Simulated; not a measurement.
# NbTe₂: electron bands

A single layer of NbTe₂ with a hexagonal cell, 3.6 Å from its lowest to its highest nuclei, a = 3.720 Å in the plane. The plot shows bands taken from a PBEsol calculation with spin–orbit coupling by the program (a plane-wave cutoff of 420 eV and 12 × 12 × 1 k-points). Zero is the Fermi level.

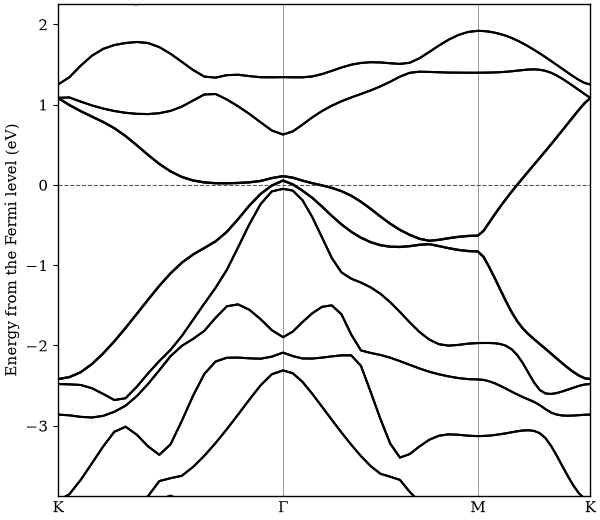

Two bands cross the Fermi level on these lines, each for both spins, so there is no gap. The lowest of them runs from −2.42 eV at K to 0.05 eV at Γ. Another, higher up, runs from −0.70 eV between M and Γ (about 25 % of the way from M) to 1.08 eV at K.

Run time: 2.2 min on 2 threads of Arm Neoverse V2, shared host (SCF and bands, PBEsol, spin-orbit, NbTe2, 3 atoms, k-mesh 12×12×1, cutoff 420 eV).
